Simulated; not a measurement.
# Reflection and absorption of SrCl₂

SrCl₂ in the cubic space group Fm3̄m; a = 6.977 Å. The program computed the response with PBE, for independent particles, on a mesh of 6 × 6 × 6 k-points, with Gaussian lines of 0.47 eV full width. The curves follow from the dielectric function.

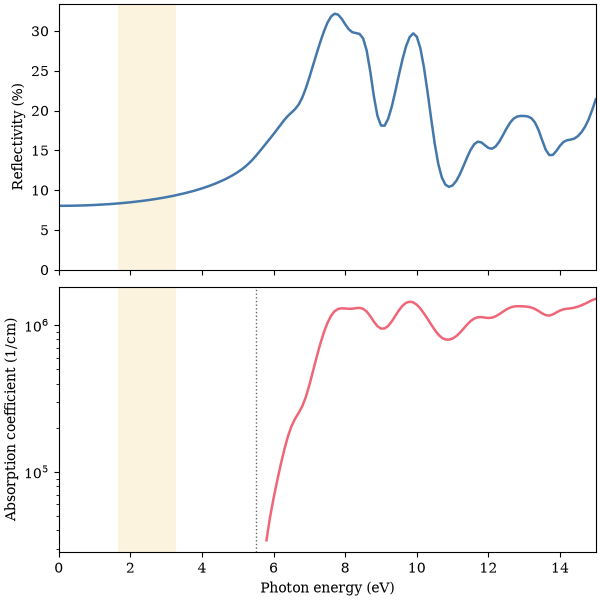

At normal incidence a surface in air reflects 8.5 % of light of 2.0 eV. In the range shown reflectivity peaks at 7.7 eV with 32 %. The dotted line marks the smallest vertical gap on the mesh, 5.51 eV. The absorption curve is drawn from 5.8 eV on, since nearer the gap the width of the lines shapes it. At 7.0 eV the coefficient is 390000 per cm, so the intensity falls to 1/e within 25.6 nm. Visible light is shaded. All of it lies below the calculated gap, so a perfect crystal would be colourless at this level.

Weak waves in the curves can still stem from the k-mesh. No excitons are included, and in a crystal with so wide a gap they dominate the measured onset. Local fields are left out too. Since PBE tends to underestimate gaps, a measured spectrum probably starts at higher energy, and what the run absorbs below the true gap is an error of the functional.

Cost of the run (SCF and optical response, PBE, SrCl2, 3 atoms, k-mesh 5×5×5, cutoff 420 eV, dense mesh 6×6×6): 1.8 s of wall time on 16 threads of Arm Neoverse V2, shared host.
